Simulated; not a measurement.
# AlH3: ions taken out

Aim: for AlH3, take H out step by step and find the energy and change of the cell.

Method: DFT PBE, scalar-relativistic, plane waves, PAW.

12 further runs of the same task are left out: 12 set aside as unsound or not needed.

### Step 1. The starting structure

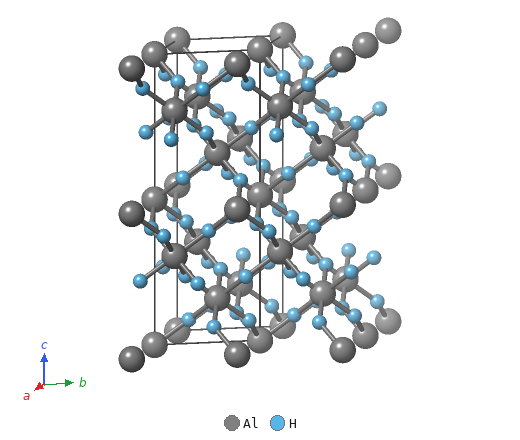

Start, viewed slightly off an axis; aluminium grey, hydrogen blue. 2×2×1 cells are drawn. Atoms on the faces are drawn again on the opposite ones. The cell drawn here is the conventional one.

Coordinates:

```
CELL_PARAMETERS angstrom
2.24268 1.29481 3.94924
-2.24268 1.29481 3.94924
0.00000 -2.58963 3.94924
ATOMIC_POSITIONS crystal
Al 0.00000 0.00000 0.00000
Al 0.50000 0.50000 0.50000
H 0.87620 0.62380 0.25000
H 0.25000 0.87620 0.62380
H 0.62380 0.25000 0.87620
H 0.12380 0.37620 0.75000
H 0.75000 0.12380 0.37620
H 0.37620 0.75000 0.12380
```

It is the result of an earlier relaxation at this level (volume 8.60 Å³/atom; gap on the mesh: 2.17 eV).

Reference energy of this cell: -1170.2617 eV (8 atoms, 6×6×6 mesh, zero smearing).

### Step 2. Case: 3 of 6 H taken out

What is left holds 2 Al, 3 H; the cell stays neutral.

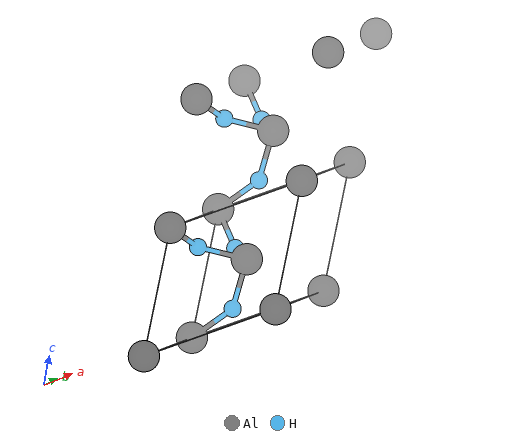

The starting cell, seen slightly off an axis (aluminium grey, hydrogen blue). 1×1×2 cells are drawn; atoms on the faces stand again on the opposite ones.

### Step 3. Quick check of gap, pressure and forces

input.yaml

```yaml
crystal:
  lattice:
    - [2.242681881, 1.2948129877, 3.9492366415]
    - [-2.242681881, 1.2948129877, 3.9492366415]
    - [0.0, -2.5896259753, 3.9492366415]
  atoms:
    - { symbol: Al, position: [0.0, 0.0, 0.0] }
    - { symbol: Al, position: [0.5, 0.5, 0.5] }
    - { symbol: H, position: [0.25, 0.8762038734, 0.6237961266] }
    - { symbol: H, position: [0.1237961266, 0.3762038734, 0.75] }
    - { symbol: H, position: [0.3762038734, 0.75, 0.1237961266] }
basis:
  ecutwfc: 420
kpoints:
  mp_grid: { grid: [6, 6, 6] }
hamiltonian:
  xc: pbe
scf:
  occupations: { method: gaussian, width: 0.1 }
output:
  forces: true
  stress: true
  eigenvalues: true
```

On the command line:

```sh
$ dft run input.yaml --threads 2 --pin off --max-ram 5120MiB --backend cpu --events-out ev --progress --plain --runs-dir out
```

Log, cut to the lines that bear on the results:

```text
[...]
SCF converged after 6 iterations
Free energy (F): -1121.000089 eV
[...]
E sigma→0 (E₀):  -1120.997647 eV
Entropy (-TS):   -0.004884 eV (-0.977 meV/atom)
Fermi energy:    2.487933 eV
[...]
--- Forces (eV/Å), atoms counted from 1 ---
  atom   1  Al    -0.33551946    -0.13435564    -0.32104910
  atom   2  Al     0.28411513     0.22339056     0.32104910
  atom   3  H      0.08652904    -0.14987270     0.00000000
  atom   4  H      0.00078416     0.04096580     0.02919477
  atom   5  H     -0.03586950     0.01980380    -0.02919477
[...]
--- Stress (GPa, compression-positive) ---
       -0.144255       2.278585       0.837467
        2.278585      -2.775338       0.483512
        0.837471       0.483514      -3.932678
  P = ⅓ Tr σ = -2.2841 GPa (-22.841 kbar)
--- Band table (eV; the first three rows and the last of 68) ---
  k-point 0: bands = ["-6.9793", "-1.1889", "-0.8588", "2.0905", "3.0517", "5.8901", "6.0742", "6.8415", "7.2196", "7.7966"]
[...]
```

It took 1.5 s on 2 threads of Intel Xeon Platinum 8488C (Sapphire Rapids), shared host; peak memory 0.42 GiB.

From the probe: pressure -2.3 GPa, largest force 0.48 eV/Å, gap on this mesh none (metal). Stress or forces are large, so a loose relaxation on a coarse mesh comes first.

### Step 4. Coarse relaxation

input.yaml, as its differences from that of step 3:

```diff
@@ -23 +23,6 @@
   eigenvalues: true
+relax:
+  adjacent_minimum: "off"
+  f_tol: 0.0325
+  max_steps: 70
+  cell: { stress_tol: 0.24 }
```

On the command line:

```sh
$ dft run input.yaml --threads 2 --pin off --max-ram 5120MiB --backend cpu --events-out ev --progress --plain --runs-dir out
```

Log, cut to the lines that bear on the results:

```text
Warning: RAYON_NUM_THREADS=2 ignored (pool sized by the plan → 2); use --threads N
[...]
Pseudopotentials: kind: paw
Pseudopotential: Al, paw, valence charge 3, recommended cutoff 420 eV (normal), Al.paw
Pseudopotential: H, paw, valence charge 1, recommended cutoff 420 eV (normal), H.paw
Functional definition: PBE
[...]
Crystal: 5 atoms, lattice volume = 68.808 Å³
Basis set: ecut = 420 eV, 1321 PW (Γ), exchange–correlation on 64×64×64 points (8 copies of the dense FFT grid, shifted against one another)
Bands: 10, of which v1, the nominal top of the filled ones, is band 5 counted from 1 (4 counted from 0)
Symmetry: 2 space group operations
Space group: C2 (ITA 5), of the structure as read, at distance tolerance 4.1e-5 Å
k-points: 68 of 216 (time reversal used)
[...]
SCF iter   1: F=—  HF=-1121.000903 eV  |F-HF|=—  |Δ(HF+E_count)|=         —  Δρ=3.11e-3  dr2=1.27e-2  ethr=1.77e-3  ⟨swp⟩=5.8  Hψ=5227  notcnv=0
[...]
relax step   1: F+E_penalty+E_count = -1121.00008915 eV  Δ(F+E_penalty+E_count) = +0.000e0 eV  max|allowed force component| = 3.355e-1 eV/Å  Δτ_max = 0.0000 Å  P = -2.284 GPa  Ω = 68.808 Å³  (6 SCF iters, dr2 threshold 1.00e-7 eV, accepted)
[...]
relax step   6: F+E_penalty+E_count = -1121.54542956 eV  Δ(F+E_penalty+E_count) = -6.617e-2 eV  max|allowed force component| = 1.088e-1 eV/Å  Δτ_max = 0.1922 Å  P = -0.844 GPa  Ω = 59.422 Å³  energy of the carried Pulay correction = +7.371e-3 eV  (6 SCF iters, dr2 threshold 5.00e-7 eV, accepted)
[...]
relax step   7: F+E_penalty+E_count = -1121.54447711 eV  Δ(F+E_penalty+E_count) = +9.524e-4 eV  max|allowed force component| = 1.500e-1 eV/Å  Δτ_max = 0.0973 Å  P = +0.838 GPa  Ω = 56.758 Å³  energy of the carried Pulay correction = +9.665e-3 eV  (5 SCF iters, dr2 threshold 5.00e-7 eV, [...]
SCF iter   3: F=—  HF=-1121.556208 eV  |F-HF|=—  |Δ(HF+E_count)|=   6.35e-4  Δρ=2.08e-4  dr2=2.51e-5  ethr=3.43e-5  ⟨swp⟩=2.0  Hψ=949  notcnv=0
```

### Step 5. The output, continued: 3 of 6 H taken out, relaxed

Output, continued:

```text
SCF iter   4: F=—  HF=-1121.556221 eV  |F-HF|=—  |Δ(HF+E_count)|=   1.31e-5  Δρ=4.44e-5  dr2=1.84e-6  ethr=2.78e-7  ⟨swp⟩=2.1  Hψ=972  notcnv=0
SCF iter   5: F=—  HF=-1121.556222 eV  |F-HF|=—  |Δ(HF+E_count)|=   1.04e-6  Δρ=1.17e-5  dr2=1.40e-7  ethr=2.04e-8  ⟨swp⟩=2.1  Hψ=987  notcnv=0
SCF iter   6: F=—  HF=-1121.556222 eV  |F-HF|=—  |Δ(HF+E_count)|=   1.49e-7  Δρ=2.11e-6  dr2=3.70e-9  ethr=1.55e-9  ⟨swp⟩=2.4  Hψ=989  notcnv=0
SCF iter   7: F=-1121.556222 eV  HF=-1121.556222 eV  |F-HF|=1.48e-10  |Δ(HF+E_count)|=   3.87e-9  Δρ=4.22e-7  dr2=1.03e-10  ethr=1.28e-11  ⟨swp⟩=4.2  Hψ=1889  notcnv=0
SCF 8 converged in 7 iterations: F = -1121.556222 eV  dr2 = 1.03e-10
relax step   8: F+E_penalty+E_count = -1121.55622235 eV  Δ(F+E_penalty+E_count) = -1.079e-2 eV  max|allowed force component| = 7.163e-2 eV/Å  Δτ_max = 0.0530 Å  P = +0.108 GPa  Ω = 58.275 Å³  energy of the carried Pulay correction = +8.347e-3 eV  (7 SCF iters, accepted)
Crystal: 5 atoms, lattice volume = 58.191 Å³
Basis set: ecut = 420 eV, 1127 PW (Γ), exchange–correlation on 64×64×64 points (8 copies of the dense FFT grid, shifted against one another)
iter 1 solved again at ethr=2.32e-5 eV; its pass at ethr=3.10e-3 eV (dr2=2.09e-3 eV) is discarded
SCF iter   1: F=—  HF=-1121.556357 eV  |F-HF|=—  |Δ(HF+E_count)|=         —  Δρ=1.99e-3  dr2=2.16e-3  ethr=2.32e-5  ⟨swp⟩=1.1  Hψ=5207  notcnv=0
preconditioner: auto → Kerker (q_TF=auto, 1.999 Å⁻¹)  [metal: Δε(μ)=0.094 eV  Ē_g=9.210 eV  σ=0.100 eV  W_gap=0.48  n_scr=10 (ndim 8)  ℏωp=14.6 eV  f_vac=0.000  D(μ)=0.66/eV (n_scr^D=0)]
SCF iter   2: F=—  HF=-1121.556002 eV  |F-HF|=—  |Δ(HF+E_count)|=   3.55e-4  Δρ=1.13e-3  dr2=7.84e-4  ethr=2.32e-5  ⟨swp⟩=1.0  Hψ=680  notcnv=0
SCF iter   3: F=—  HF=-1121.555797 eV  |F-HF|=—  |Δ(HF+E_count)|=   2.04e-4  Δρ=1.25e-4  dr2=9.93e-6  ethr=8.71e-6  ⟨swp⟩=2.0  Hψ=975  notcnv=0
SCF iter   4: F=—  HF=-1121.555810 eV  |F-HF|=—  |Δ(HF+E_count)|=   1.26e-5  Δρ=2.21e-5  dr2=5.32e-7  ethr=1.10e-7  ⟨swp⟩=2.0  Hψ=917  notcnv=0
SCF iter   5: F=-1121.555810 eV  HF=-1121.555810 eV  |F-HF|=1.08e-8  |Δ(HF+E_count)|=   9.28e-8  Δρ=4.54e-6  dr2=1.00e-8  ethr=5.56e-9  ⟨swp⟩=5.1  Hψ=3549  notcnv=0
SCF 9 converged in 5 iterations: F = -1121.555810 eV  dr2 = 1.00e-8
relax step   9: F+E_penalty+E_count = -1121.55581003 eV  Δ(F+E_penalty+E_count) = +4.123e-4 eV  max|allowed force component| = 5.776e-2 eV/Å  Δτ_max = 0.0218 Å  P = -0.328 GPa  Ω = 58.191 Å³  energy of the carried Pulay correction = +8.420e-3 eV  (5 SCF iters, dr2 threshold 5.00e-7 eV, rejected (line search))
Crystal: 5 atoms, lattice volume = 58.027 Å³
Basis set: ecut = 420 eV, 1131 PW (Γ), exchange–correlation on 64×64×64 points (8 copies of the dense FFT grid, shifted against one another)
iter 1 solved again at ethr=5.37e-6 eV; its pass at ethr=3.10e-3 eV (dr2=4.84e-4 eV) is discarded
SCF iter   1: F=—  HF=-1121.557704 eV  |F-HF|=—  |Δ(HF+E_count)|=         —  Δρ=9.16e-4  dr2=5.13e-4  ethr=5.37e-6  ⟨swp⟩=2.3  Hψ=5441  notcnv=0
preconditioner: auto → Kerker (q_TF=auto, 2.000 Å⁻¹)  [metal: Δε(μ)=0.074 eV  Ē_g=9.237 eV  σ=0.100 eV  W_gap=0.38  n_scr=10 (ndim 8)  ℏωp=14.6 eV  f_vac=0.000  D(μ)=0.69/eV (n_scr^D=0)]
SCF iter   2: F=—  HF=-1121.557648 eV  |F-HF|=—  |Δ(HF+E_count)|=   5.60e-5  Δρ=5.47e-4  dr2=2.06e-4  ethr=5.37e-6  ⟨swp⟩=1.0  Hψ=680  notcnv=0
SCF iter   3: F=—  HF=-1121.557614 eV  |F-HF|=—  |Δ(HF+E_count)|=   3.47e-5  Δρ=6.49e-5  dr2=2.74e-6  ethr=2.29e-6  ⟨swp⟩=2.0  Hψ=953  notcnv=0
SCF iter   4: F=—  HF=-1121.557622 eV  |F-HF|=—  |Δ(HF+E_count)|=   8.25e-6  Δρ=1.15e-5  dr2=1.03e-7  ethr=3.05e-8  ⟨swp⟩=2.2  Hψ=991  notcnv=0
SCF iter   5: F=—  HF=-1121.557622 eV  |F-HF|=—  |Δ(HF+E_count)|=   1.58e-7  Δρ=2.48e-6  dr2=3.70e-9  ethr=1.14e-9  ⟨swp⟩=2.7  Hψ=1011  notcnv=0
SCF iter   6: F=-1121.557622 eV  HF=-1121.557622 eV  |F-HF|=7.80e-11  |Δ(HF+E_count)|=   3.57e-9  Δρ=3.46e-7  dr2=9.04e-11  ethr=1.28e-11  ⟨swp⟩=4.0  Hψ=1878  notcnv=0
SCF 10 converged in 6 iterations: F = -1121.557622 eV  dr2 = 9.04e-11
relax step  10: F+E_penalty+E_count = -1121.55762219 eV  Δ(F+E_penalty+E_count) = -1.400e-3 eV  max|allowed force component| = 1.311e-2 eV/Å  Δτ_max = 0.0143 Å  P = +0.007 GPa  Ω = 58.027 Å³  energy of the carried Pulay correction = +8.560e-3 eV  (6 SCF iters, accepted)
Basis set: ecut = 420 eV, 1131 PW (Γ), exchange–correlation on 64×60×60 points (8 copies of the dense FFT grid, shifted against one another)
Initial wavefunctions: pseudopotential atomic-orbital guess (no wavefunctions were taken with the density)
iter 1 solved again at ethr=1.54e-7 eV; its pass at ethr=3.10e-3 eV (dr2=1.39e-5 eV) is discarded
SCF iter   1: F=—  HF=-1121.559384 eV  |F-HF|=—  |Δ(HF+E_count)|=         —  Δρ=5.13e-4  dr2=1.07e-5  ethr=1.54e-7  ⟨swp⟩=3.0  Hψ=6848  notcnv=0
preconditioner: auto → Kerker (q_TF=auto, 2.000 Å⁻¹)  [metal: Δε(μ)=0.075 eV  Ē_g=9.237 eV  σ=0.100 eV  W_gap=0.39  n_scr=10 (ndim 8)  ℏωp=14.6 eV  f_vac=0.000  D(μ)=0.70/eV (n_scr^D=0)]
SCF iter   2: F=—  HF=-1121.559834 eV  |F-HF|=—  |Δ(HF+E_count)|=   4.50e-4  Δρ=2.68e-4  dr2=2.99e-6  ethr=1.19e-7  ⟨swp⟩=2.4  Hψ=997  notcnv=0
SCF iter   3: F=—  HF=-1121.559991 eV  |F-HF|=—  |Δ(HF+E_count)|=   1.57e-4  Δρ=4.84e-6  dr2=2.50e-9  ethr=3.32e-8  ⟨swp⟩=2.0  Hψ=986  notcnv=0
SCF iter   4: F=—  HF=-1121.559991 eV  |F-HF|=—  |Δ(HF+E_count)|=   6.70e-8  Δρ=8.70e-7  dr2=2.59e-10  ethr=1.28e-11  ⟨swp⟩=4.7  Hψ=2632  notcnv=0
SCF iter   5: F=-1121.559991 eV  HF=-1121.559991 eV  |F-HF|=2.84e-11  |Δ(HF+E_count)|=   1.62e-9  Δρ=1.46e-7  dr2=1.53e-11  ethr=2.88e-12  ⟨swp⟩=1.6  Hψ=1971  notcnv=0
SCF 11 converged in 5 iterations: F = -1121.559991 eV  dr2 = 1.53e-11
relax step  11: F+E_penalty+E_count = -1121.55999098 eV  Δ(F+E_penalty+E_count) = -2.369e-3 eV  max|allowed force component| = 1.262e-2 eV/Å  Δτ_max = 0.0000 Å  P = +0.023 GPa  Ω = 58.027 Å³  stress off target by 2.52e-1 GPa  SCF on the basis re-selected at this cell (its energy is not comparable with the rows above)  (5 SCF iters)
basis re-selected at this cell: Δ(F+E_penalty+E_count) = -2.369e-3 eV, ΔP = +0.016 GPa vs the last step (what re-selecting the basis moved, of the pressure what is left beyond the Pulay correction that the steps carried, after the strain that the cell walked since its last selection, with what the two solves' SCF thresholds leave and, on support functions, any second-order correction that the steps lacked; it is no measure of the basis error at this ecutwfc). The dense FFT grid was sized anew with the basis: this SCF ran on 32×30×30 points, the steps before it on 32×32×32, so part of this shift can come from that change (see relax.cell in the input reference). This SCF's stress stands 2.52e-1 GPa from its target on what of the cell is left free (relax.cell.stress_tol is 2.40e-1 GPa) and its largest allowed force component is 1.26e-2 eV/Å (relax.f_tol is 3.25e-2 eV/Å): not within both, so this SCF does not close the relaxation
Crystal: 5 atoms, lattice volume = 57.690 Å³
Basis set: ecut = 420 eV, 1107 PW (Γ), exchange–correlation on 64×60×60 points (8 copies of the dense FFT grid, shifted against one another)
iter 1 solved again at ethr=9.61e-6 eV; its pass at ethr=3.10e-3 eV (dr2=8.65e-4 eV) is discarded
SCF iter   1: F=—  HF=-1121.560937 eV  |F-HF|=—  |Δ(HF+E_count)|=         —  Δρ=1.45e-3  dr2=8.81e-4  ethr=9.61e-6  ⟨swp⟩=2.3  Hψ=5432  notcnv=0
preconditioner: auto → Kerker (q_TF=auto, 2.002 Å⁻¹)  [metal: Δε(μ)=0.072 eV  Ē_g=9.254 eV  σ=0.100 eV  W_gap=0.39  n_scr=10 (ndim 8)  ℏωp=14.7 eV  f_vac=0.000  D(μ)=0.77/eV (n_scr^D=0)]
SCF iter   2: F=—  HF=-1121.560853 eV  |F-HF|=—  |Δ(HF+E_count)|=   8.42e-5  Δρ=8.11e-4  dr2=2.98e-4  ethr=9.61e-6  ⟨swp⟩=1.0  Hψ=680  notcnv=0
SCF iter   3: F=—  HF=-1121.560814 eV  |F-HF|=—  |Δ(HF+E_count)|=   3.97e-5  Δρ=7.46e-5  dr2=4.37e-6  ethr=3.32e-6  ⟨swp⟩=2.0  Hψ=978  notcnv=0
SCF iter   4: F=—  HF=-1121.560820 eV  |F-HF|=—  |Δ(HF+E_count)|=   6.55e-6  Δρ=1.89e-5  dr2=2.34e-7  ethr=4.85e-8  ⟨swp⟩=2.0  Hψ=985  notcnv=0
SCF iter   5: F=-1121.560820 eV  HF=-1121.560820 eV  |F-HF|=6.70e-9  |Δ(HF+E_count)|=   1.17e-7  Δρ=3.58e-6  dr2=8.58e-9  ethr=1.77e-9  ⟨swp⟩=4.9  Hψ=3123  notcnv=0
SCF 12 converged in 5 iterations: F = -1121.560820 eV  dr2 = 8.58e-9
relax step  12: F+E_penalty+E_count = -1121.56082018 eV  Δ(F+E_penalty+E_count) = -8.292e-4 eV  max|allowed force component| = 1.936e-2 eV/Å  Δτ_max = 0.0143 Å  P = -0.028 GPa  Ω = 57.690 Å³  energy of the carried Pulay correction = +2.947e-4 eV  (5 SCF iters, dr2 threshold 1.59e-7 eV, accepted)
iter 1 solved again at ethr=3.63e-8 eV; its pass at ethr=3.10e-3 eV (dr2=3.27e-6 eV) is discarded
SCF iter   1: F=—  HF=-1121.560523 eV  |F-HF|=—  |Δ(HF+E_count)|=         —  Δρ=5.56e-5  dr2=7.94e-8  ethr=3.63e-8  ⟨swp⟩=3.1  Hψ=6981  notcnv=0
preconditioner: auto → Kerker (q_TF=auto, 2.002 Å⁻¹)  [metal: Δε(μ)=0.072 eV  Ē_g=9.253 eV  σ=0.100 eV  W_gap=0.39  n_scr=10 (ndim 8)  ℏωp=14.7 eV  f_vac=0.000  D(μ)=0.77/eV (n_scr^D=0)]
SCF iter   2: F=—  HF=-1121.560541 eV  |F-HF|=—  |Δ(HF+E_count)|=   1.80e-5  Δρ=2.85e-5  dr2=2.40e-8  ethr=8.82e-10  ⟨swp⟩=2.4  Hψ=1004  notcnv=0
SCF iter   3: F=-1121.560546 eV  HF=-1121.560546 eV  |F-HF|=3.48e-9  |Δ(HF+E_count)|=   4.40e-6  Δρ=1.00e-6  dr2=6.34e-10  ethr=1.28e-11  ⟨swp⟩=3.3  Hψ=2963  notcnv=0
SCF 13 converged in 3 iterations: F = -1121.560546 eV  dr2 = 6.34e-10
relax step  13: F+E_penalty+E_count = -1121.56054566 eV  Δ(F+E_penalty+E_count) = +2.745e-4 eV  max|allowed force component| = 1.939e-2 eV/Å  Δτ_max = 0.0000 Å  P = -0.033 GPa  Ω = 57.690 Å³  stress off target by 8.06e-2 GPa  SCF on the basis re-selected at this cell (its energy is not comparable with the rows above)  (3 SCF iters)
basis re-selected at this cell: Δ(F+E_penalty+E_count) = +2.745e-4 eV, ΔP = -0.005 GPa vs the last step (what re-selecting the basis moved, of the pressure what is left beyond the Pulay correction that the steps carried, after the strain that the cell walked since its last selection, with what the two solves' SCF thresholds leave and, on support functions, any second-order correction that the steps lacked; it is no measure of the basis error at this ecutwfc). This SCF's stress stands 8.06e-2 GPa from its target on what of the cell is left free (relax.cell.stress_tol is 2.40e-1 GPa) and its largest allowed force component is 1.94e-2 eV/Å (relax.f_tol is 3.25e-2 eV/Å): within both
SCF converged after 3 iterations
Free energy (F): -1121.560546 eV
Harris-Foulkes:  -1121.560546 eV  (|F-HF|=3.48e-9)
Internal energy: -1121.556706 eV  (E = F + TS)
E sigma→0 (E₀):  -1121.558626 eV
Entropy (-TS):   -0.003839 eV (-0.768 meV/atom)
Fermi energy:    4.371186 eV
--- Per-component energies (eV) ---
  E_band       = -8.007418
  E_kinetic    = 84.926435
  E_local      = -49.206223  (includes V_loc(G=0)·N_el)
  E_nonlocal   = 25.387645
  E_hartree    = 15.498230
  E_xc         = -105.020157
  E_vxc        = -90.865861  (∫ρ·V_xc dr)
  E_paw        = -936.200502  (= ΣΔE_a)
  E_vpaw       = -9.242133  (= ΣTr[D̂ρ^β])
  E_aug_tail   = -0.003825  (compensation charges beyond the density's cutoff)
  E_ewald      = -156.938310
  E_smearing   = -0.003839  (= −TS)
  E_closure    = 0.000000  (closes the sum)
  Σ components = -1121.560546   (vs F -1121.560546, Δ=0.00e0)
--- Forces (eV/Å), atoms counted from 1 ---
  atom   1  Al    -0.01782536    -0.01210190    -0.01538148
  atom   2  Al     0.01939324     0.00938627     0.01538148
  atom   3  H      0.00336860    -0.00583458     0.00000000
  atom   4  H      0.00237247     0.00707030    -0.00117119
  atom   5  H     -0.00730929     0.00148053     0.00117119
  max |Σ_I F_I| component: 6.10e-7 eV/Å
--- Stress (GPa, compression-positive) ---
       -0.015273      -0.010464       0.003172
       -0.010464      -0.003190       0.001832
        0.003167       0.001829      -0.080400
  P = ⅓ Tr σ = -0.0330 GPa (-0.330 kbar)
--- Band table (eV; the first three rows and the last of 68) ---
  k-point 0: bands = ["-6.5420", "1.0045", "1.1526", "1.6829", "4.8030", "6.8955", "7.6326", "7.7991", "8.9011", "9.7086"]
  k-point 1: bands = ["-6.2066", "0.3686", "0.6669", "1.8860", "4.9211", "5.8938", "7.3046", "7.3807", "8.9786", "9.7844"]
  k-point 2: bands = ["-5.2235", "-1.5041", "0.1410", "2.3494", "4.4035", "5.5655", "6.4033", "7.4838", "8.4735", "9.9496"]
  k-point 67: bands = ["-3.8739", "-3.8179", "0.2604", "1.6312", "3.9293", "6.4417", "7.3728", "8.4794", "9.9789", "11.2662"]
--- Relaxed structure (11 steps of the walk, 9 accepted, 2 SCFs on fresh bases) ---
  F+E_penalty+E_count = -1121.56054566 eV   max|allowed force component| = 1.939e-2 eV/Å   (the final SCF, on the basis selected at the relaxed cell)
  cell:  # Å, volume = 57.6898 Å³
    - [2.517690853829191, 1.453589492209006, 3.4272739966281476]
    - [-2.2382526511936436, 0.9147029290275919, 3.445268949441471]
    - [-0.3269703521554847, -2.395735120513552, 3.4452689494554414]
  atoms:
    - { symbol: Al, position: [-0.010096389961643188, -0.00816506008535662, -0.057038761070711236] }
    - { symbol: Al, position: [0.5100963899616432, 0.5570387610707114, 0.5081650600853567] }
    - { symbol: H, position: [0.25, 0.9824441405602632, 0.5175558594397369] }
    - { symbol: H, position: [0.15510555419562355, 0.34058201237258023, 0.869492107118198] }
    - { symbol: H, position: [0.34489444580437634, 0.630507892881802, 0.15941798762741974] }
```

Run time: 21 s. Hardware: 2 threads of Intel Xeon Platinum 8488C (Sapphire Rapids), shared host; peak memory 0.46 GiB.

Step by step:

```tsv
step	energy from step 1 (eV/cell)	largest force component (eV/Å)	pressure (GPa)	volume (Å³)
1	0.0000	0.3355	-2.28	68.81
2	-0.1794	0.3826	-1.01	62.58
3	-0.2637	0.3446	-0.23	61.54
4	-0.3524	0.2804	0.51	61.31
5	-0.4792	0.2915	0.60	59.88
6	-0.5453	0.1088	-0.84	59.42
7x	-0.5444	0.1500	0.84	56.76
8	-0.5561	0.0716	0.11	58.28
9x	-0.5557	0.0578	-0.33	58.19
10	-0.5575	0.0131	0.01	58.03
11	-0.5599	0.0126	0.02	58.03
12	-0.5607	0.0194	-0.03	57.69
13	-0.5605	0.0194	-0.03	57.69
```

Step 1 is the start. Steps 11, 13 repeat the geometry before on a plane-wave basis chosen anew for that cell, so the energy can jump there without any move; the table keeps such jumps. 2 steps were tried and not accepted (marked x).

| input's cell | before | after | change |
| --- | --- | --- | --- |
| a (Å) | 4.723 | 4.494 | -4.8 % |
| b (Å) | 4.723 | 4.209 | -10.9 % |
| c (Å) | 4.723 | 4.209 | -10.9 % |
| α (°) | 56.70 | 54.01 | -2.69° |
| β (°) | 56.70 | 66.63 | +9.93° |
| γ (°) | 56.70 | 66.63 | +9.93° |
| volume (Å³/atom) | 13.76 | 11.54 | -16.2 % |

The largest move, 0.50 Å, apart from the change of the cell, is shared by several atoms, H4 among them.

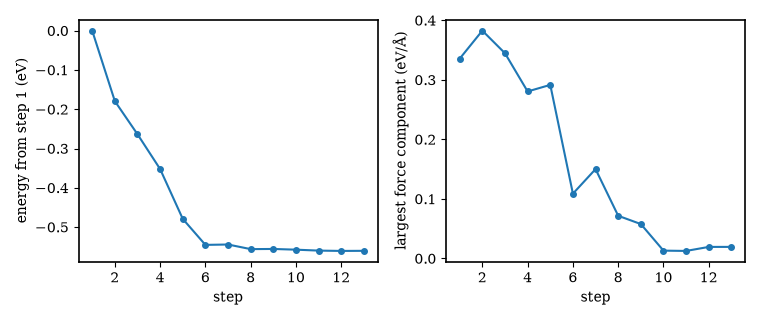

How energy and force went from step to step.

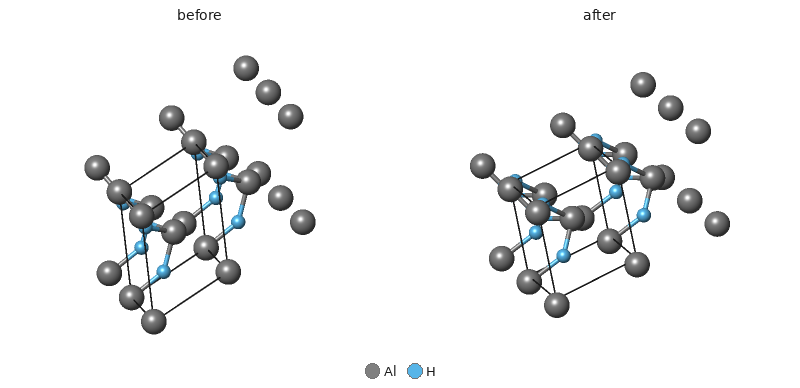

Before and after, at one scale, seen slightly off an axis. 2×2×1 cells are drawn; atoms on the faces stand again on the opposite ones.

(Continued in part 2 of 2.)
